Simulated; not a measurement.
Single-point calculation, with input and output: AlN

- system: AlN (Imm2, 2 atoms in the cell)
- method: DFT LDA, scalar-relativistic, plane waves, PAW, no spin polarisation

The structure derives from a Materials Project entry. It belongs to a series of runs on one base structure; here: mode 4 (647.2 1/cm) frozen in, largest displacement -0.300 A. Figures and captions count atoms from 1; the log counts them from 0 in places.

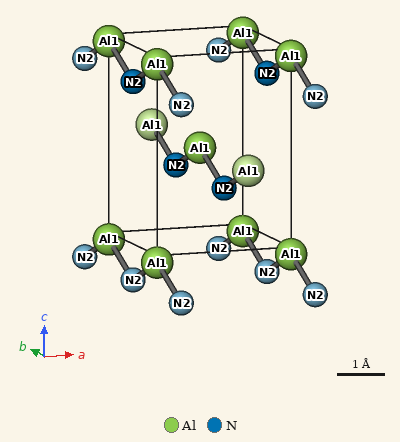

**Figure 1.** The structure as given in the input (ball-and-stick view of the cell 2 times as large as that of the calculation, set on its symmetry axes, seen slightly off an axis; neighbours outside the cell are drawn fainter; atoms are numbered from 1 in the order of the input).

Input file
```yaml
crystal:
  lattice:
    - [0.0, 2.1839935596, 2.1839935596]
    - [2.1839935596, 0.0, 2.1839935596]
    - [2.1839935596, 2.1839935596, 0.0]
  atoms:
    - { symbol: Al, position: [0.0356548263, 0.0356548263, -0.0356548263] }
    - { symbol: "N", position: [0.6813184788, 0.6813184788, 0.8186815212] }
basis:
  ecutwfc: 420
kpoints:
  mp_grid: { grid: [10, 10, 10] }
hamiltonian:
  xc: lda
scf:
  occupations: { method: gaussian, width: 0.05 }
output:
  forces: true
  stress: true
  eigenvalues: true
  write_density: true
  write_potential: true
  elf: true
  volumetric_format: npy
```

Command:
```bash
dft run input.yaml --threads 2 --pin off --max-ram 5120MiB --backend cpu --events-out ev --progress --plain --runs-dir out
```

Output
```
Engine: dft, aarch64-unknown-linux-gnu
Pseudopotentials: kind: paw
Pseudopotential: Al, paw, valence charge 3, recommended cutoff 420 eV (normal), Al.paw
Pseudopotential: N, paw, valence charge 5, recommended cutoff 420 eV (normal), N.paw
Functional definition: SPW92
  exchange = slater_x
  correlation = pw_c
Crystal: 2 atoms, lattice volume = 20.835 Å³
Basis set: ecut = 420 eV, 411 PW (Γ)
Bands: 8, of which v1, the nominal top of the filled ones, is band 4 counted from 1 (3 counted from 0)
Symmetry: 4 space group operations
Space group: Imm2 (ITA 44), of the structure as read, at distance tolerance 2.8e-5 Å
k-points: 171 of 1000 (time reversal used)
Non-local potential: Al, projectors of the file, l = 0: 2, l = 1: 2, l = 2: 1
Non-local potential: N, projectors of the file, l = 0: 2, l = 1: 2, l = 2: 1
PAW form: soft (Blöchl's): semilocal exchange-correlation on the pseudo side does not see the compensation charge
PAW frozen core: Al, regenerated for the run's functional, and the local potential with it (the file was generated under x = pbe(κ = 0.804, μ = 0.2195149727645171), c = pbe(β = 0.06672455060314922))
PAW frozen core: N, regenerated for the run's functional, and the local potential with it (the file was generated under x = pbe(κ = 0.804, μ = 0.2195149727645171), c = pbe(β = 0.06672455060314922))
PAW one-centre angular grid: Al, 110 points (default); XC on 64 Gauss nodes
PAW one-centre angular grid: N, 110 points (default); XC on 64 Gauss nodes
Initial density: superposition of atomic densities (neutral atoms: chi_scale 0, normalization atom), corrected by the library's trained network
Initial wavefunctions: pseudopotential atomic-orbital guess
Functional: x = slater, c = lda
SCF iter   1: F=—  HF=-888.490138 eV  |F-HF|=—  |Δ(HF+E_count)|=         —  Δρ=8.34e-3  dr2=1.62e-2  ethr=1.77e-3  ⟨swp⟩=5.5  Hψ=10528  notcnv=0
preconditioner: auto → none  [insulator: Δε(μ)=2.106 eV  Ē_g=14.876 eV  σ=0.050 eV  W_gap=1.00  n_scr=0 (ndim 8)  ℏωp=23.0 eV  f_vac=0.000  D(μ)=0.00/eV (n_scr^D=0)  ε∞_Penn≈3.4]
SCF iter   2: F=—  HF=-888.485810 eV  |F-HF|=—  |Δ(HF+E_count)|=   4.33e-3  Δρ=4.68e-3  dr2=2.61e-3  ethr=2.03e-4  ⟨swp⟩=2.5  Hψ=3621  notcnv=0
SCF iter   3: F=—  HF=-888.484988 eV  |F-HF|=—  |Δ(HF+E_count)|=   8.22e-4  Δρ=1.49e-3  dr2=2.18e-4  ethr=3.26e-5  ⟨swp⟩=2.6  Hψ=2148  notcnv=0
SCF iter   4: F=—  HF=-888.484895 eV  |F-HF|=—  |Δ(HF+E_count)|=   9.33e-5  Δρ=1.86e-4  dr2=2.93e-6  ethr=2.72e-6  ⟨swp⟩=2.0  Hψ=2033  notcnv=0
SCF iter   5: F=—  HF=-888.484894 eV  |F-HF|=—  |Δ(HF+E_count)|=   4.09e-7  Δρ=1.35e-5  dr2=1.59e-8  ethr=3.66e-8  ⟨swp⟩=2.0  Hψ=1886  notcnv=0
SCF iter   6: F=-888.484894 eV  HF=-888.484894 eV  |F-HF|=1.11e-10  |Δ(HF+E_count)|=   1.23e-8  Δρ=1.60e-6  dr2=2.13e-10  ethr=1.99e-10  ⟨swp⟩=4.9  Hψ=6166  notcnv=0
SCF 1 converged in 6 iterations: F = -888.484894 eV  dr2 = 2.13e-10
  greatest PAW one-centre occupation: 0.794 electrons in one spin orbital (limit 2), on the N atom at site 1 (counted from 0), in its partial waves of l = 0
```

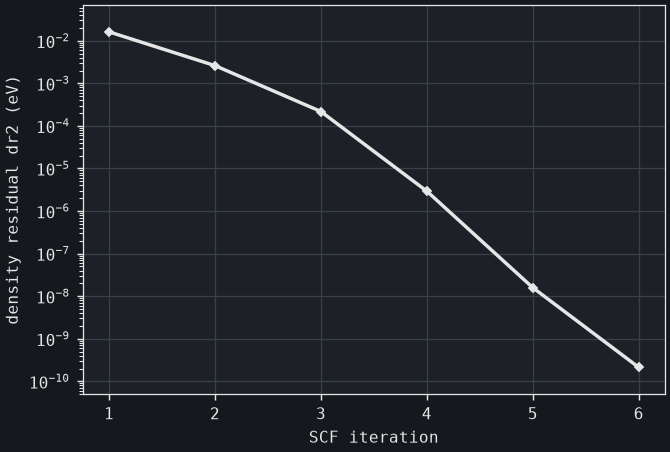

**Figure 2.** Convergence of the self-consistent field: density residual dr2 against the SCF iteration. The residual falls at every step.

```
SCF converged after 6 iterations
Free energy (F): -888.484894 eV
Harris-Foulkes:  -888.484894 eV  (|F-HF|=1.11e-10)
Internal energy: -888.484894 eV  (E = F + TS)
E sigma→0 (E₀):  -888.484894 eV
Fermi energy:    8.632155 eV
--- Per-component energies (eV) ---
  E_band       = 13.054180
  E_kinetic    = 160.977424
  E_local      = -231.195426  (includes V_loc(G=0)·N_el)
  E_nonlocal   = 59.173484
  E_hartree    = 78.667398
  E_xc         = -100.873299
  E_vxc        = -107.862281  (∫ρ·V_xc dr)
  E_paw        = -562.714410  (= ΣΔE_a)
  E_vpaw       = -25.373859  (= ΣTr[D̂ρ^β])
  E_aug_tail   = 0.000091  (compensation charges beyond the density's cutoff)
  E_ewald      = -292.655915
  E_core_change = 0.135761  (= ΣΔE_core)
  E_smearing   = -0.000000  (= −TS)
  E_closure    = 0.000000  (closes the sum)
  Σ components = -888.484894   (vs F -888.484894, Δ=0.00e0)
--- Forces (eV/Å), atoms counted from 1 ---
  atom   1  Al    -0.00000000     0.00000000    -5.13722982
  atom   2  N      0.00000000     0.00000000     5.13723293
  max |Σ_I F_I| component: 3.11e-6 eV/Å
--- Stress (GPa, compression-positive) ---
       31.988689     -37.238497       0.000000
      -37.238497      31.988689       0.000000
       -0.000000       0.000000      -6.078042
  P = ⅓ Tr σ = 19.2998 GPa (192.998 kbar)
--- Band table (eV; the first three rows and the last of 171) ---
  k-point 0: bands = ["-8.1950", "5.4481", "6.8299", "7.5125", "10.4158", "18.9794", "19.0593", "19.3147"]
  k-point 1: bands = ["-8.0509", "5.4038", "6.1652", "7.1983", "11.1948", "18.1534", "19.2083", "19.6635"]
  k-point 2: bands = ["-7.6417", "4.5523", "5.2924", "6.9994", "12.3864", "17.2815", "19.1224", "19.2379"]
  k-point 170: bands = ["-5.5012", "1.7706", "3.9437", "5.4360", "10.0825", "15.2355", "19.5120", "22.0768"]
```

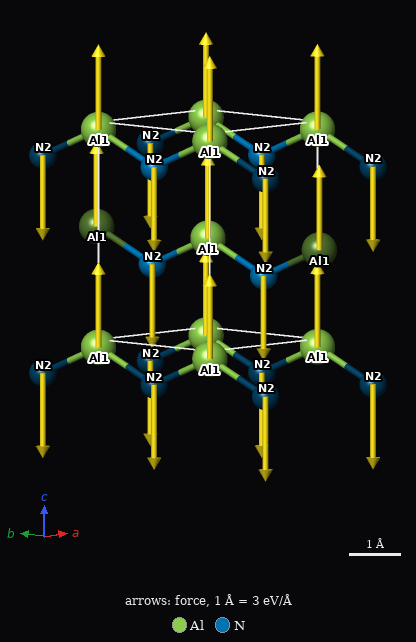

**Figure 3.** Forces on the atoms as yellow arrows (ball-and-stick view of the cell 2 times as large as that of the calculation, set on its symmetry axes, seen at an oblique angle; neighbours outside the cell are drawn fainter; atoms are numbered from 1 in the order of the input). The largest act on N2 (5.14 eV/Å); Al1 (5.14 eV/Å). The geometry is not a stationary point of this energy.

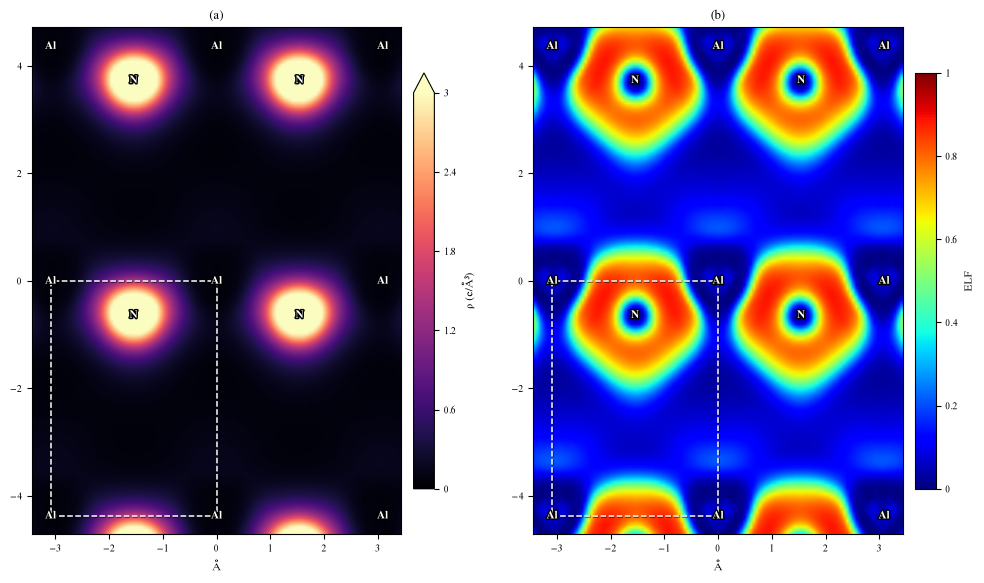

**Figure 4.** (a) valence pseudo-density; (b) ELF on the (100) plane of the conventional cell. The section cuts through Al and N sites. Al–N (1.67 Å): ρ at the midpoint is about 0.98 e/Å³; the ELF is about 0.85 at the midpoint. Away from the nuclei the density in this plane falls to 0.06 e/Å³ at its lowest. In a PAW calculation such maps are meaningful between the atoms, not at the nuclei.

Key numbers

```tsv
quantity	value
outcome	converged
space group (tolerance 0.01 Å)	Imm2 (44)
electrons treated	8
free energy	−888.4849 eV
Fermi energy	8.632 eV
gap on the k-point mesh	2.24 eV
pressure	19.30 GPa
largest force (length of the vector)	5.137 eV/Å
hardware	2 threads of Arm Neoverse N1, 24 GiB of memory available, shared host
wall time	3.8 s (CPU time 7.3 s)
peak memory	0.3 GiB
```
